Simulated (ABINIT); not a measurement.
Related calculations, starting from SnS2 (Berndtite-2T).

The database entry behind the starting cell differs from later determinations by our own check (c about 0.5 % short), so it need not match the best structure at ambient conditions.

It takes space group P-3m1 (No. 164, trigonal). Conventional cell: a = 3.639 Å, b = 3.639 Å, c = 5.868 Å, α = 90.00°, β = 90.00°, γ = 120.00°. Nearest to Sn lie 6 S at 2.56 Å. Nearest to S lie 3 Sn at 2.56 Å. Farther neighbours and most contacts between anions are not listed.

```xyz
3
Lattice="3.6390 0.0000 0.0000 -1.8195 3.1515 0.0000 0.0000 0.0000 5.8680" Properties=species:S:1:pos:R:3 pbc="T T T"
Sn    0.0000    0.0000    0.0000
S     0.0000    2.1010    1.4670
S     1.8195    1.0505    4.4010
```

The cell and positions come from the Crystallography Open Database and are kept as given unless a step says otherwise.

G0W0 on LDA (3×3×2 mesh, Godby-Needs plasmon pole), bands and screening cutoff raised together. Program: ABINIT 10.8.3.

| run | 1000 / bands | G0W0 gap (eV) |
| --- | --- | --- |
| 811 bands, screening to 375.5 eV | 1.233 | 2.860 |
| 563 bands, screening to 292.8 eV | 1.776 | 2.857 |
| 256 bands, screening to 169 eV | 3.906 | 2.855 |
| 174 bands, screening to 127.6 eV | 5.747 | 2.847 |
| 116 bands, screening to 93.9 eV | 8.621 | 2.816 |

**Question.** Fit the values against 1000 / bands by a straight line and predict the withheld run, 386 bands, screening to 225.3 eV (1000 / bands = 2.591). How good is the prediction?

Least squares: the means are x = 4.257 and y = 2.847 eV; Σ(x − x̄)(y − ȳ) = -0.2022 and Σ(x − x̄)² = 36.68, so the slope is -0.005512.

G0W0: 2.870 −0.00551 x eV, with an r.m.s. residual of 0.006 eV. It predicts 2.856 eV; the run gave 2.858 eV, a miss of +0.002 eV, 5 % of the range of the series. The prediction is good.

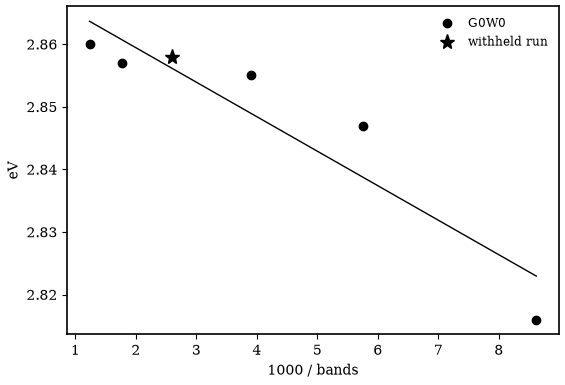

The fit and the withheld run.

The intercept estimates the gap at the basis limit on this mesh.

Limits: not at the basis limit; no spin-orbit coupling; coarse k mesh.

Measured cost of this study's runs, whether or not they are used above (ABINIT, LDA, SnS2, 3 atoms, cutoff 38 Ha), all on 8 MPI ranks of Arm Neoverse V2, shared host:

| run | k-mesh | bands | screening cutoff | frequencies | wall time |
| --- | --- | --- | --- | --- | --- |
| SCF | 6×6×4 | – | – | – | 12 s |
| states at fixed density | 3×3×2 | 819 | – | – | 88 s |
| screening | 3×3×2 | 116 | 3.5 Ha | plasmon pole | 9.4 s |
| G0W0 self-energy | 3×3×2 | 116 | 3.5 Ha | plasmon pole | 3.2 s |
| screening | 3×3×2 | 174 | 4.7 Ha | plasmon pole | 15 s |
| G0W0 self-energy | 3×3×2 | 174 | 4.7 Ha | plasmon pole | 5.2 s |
| screening | 3×3×2 | 256 | 6.2 Ha | plasmon pole | 25 s |
| G0W0 self-energy | 3×3×2 | 256 | 6.2 Ha | plasmon pole | 9.5 s |
| screening | 3×3×2 | 386 | 8.3 Ha | plasmon pole | 58 s |
| G0W0 self-energy | 3×3×2 | 386 | 8.3 Ha | plasmon pole | 31 s |
| screening | 3×3×2 | 563 | 10.8 Ha | plasmon pole | 2.2 min |
| G0W0 self-energy | 3×3×2 | 563 | 10.8 Ha | plasmon pole | 86 s |
| screening | 3×3×2 | 811 | 13.8 Ha | plasmon pole | 5.8 min |
| G0W0 self-energy | 3×3×2 | 811 | 13.8 Ha | plasmon pole | 4.2 min |

Each time is that of one step. Some steps read the files of earlier runs, which need not all be listed here.

[Paths, hosts, dates, memory and timing lines, banners, echoed tables and standing remarks are left out of the program output.]

[Logs are printed without paths, hosts, clocks, repeated set-up lines and the standing remarks that a program may print on its own settings, such as how far it seeks lower states.]

[Runs of the session that timed out or met a known fault of the program may be left out.]

[Hosts, paths, dates, database ids (printed as entryN), source tags and the programs' standing remarks are cut or masked in the printed files.]

[G0W0 gaps are taken among the corrected bands and points alone; a level outside them can change the order at an edge.]

[Where the unnamed code stands beside ABINIT at settings called matched, ABINIT's density can come from a denser mesh and the files from another edition; pairs whose starting gaps differed by over 0.03 eV were left out, so agreement reads better than it is.]
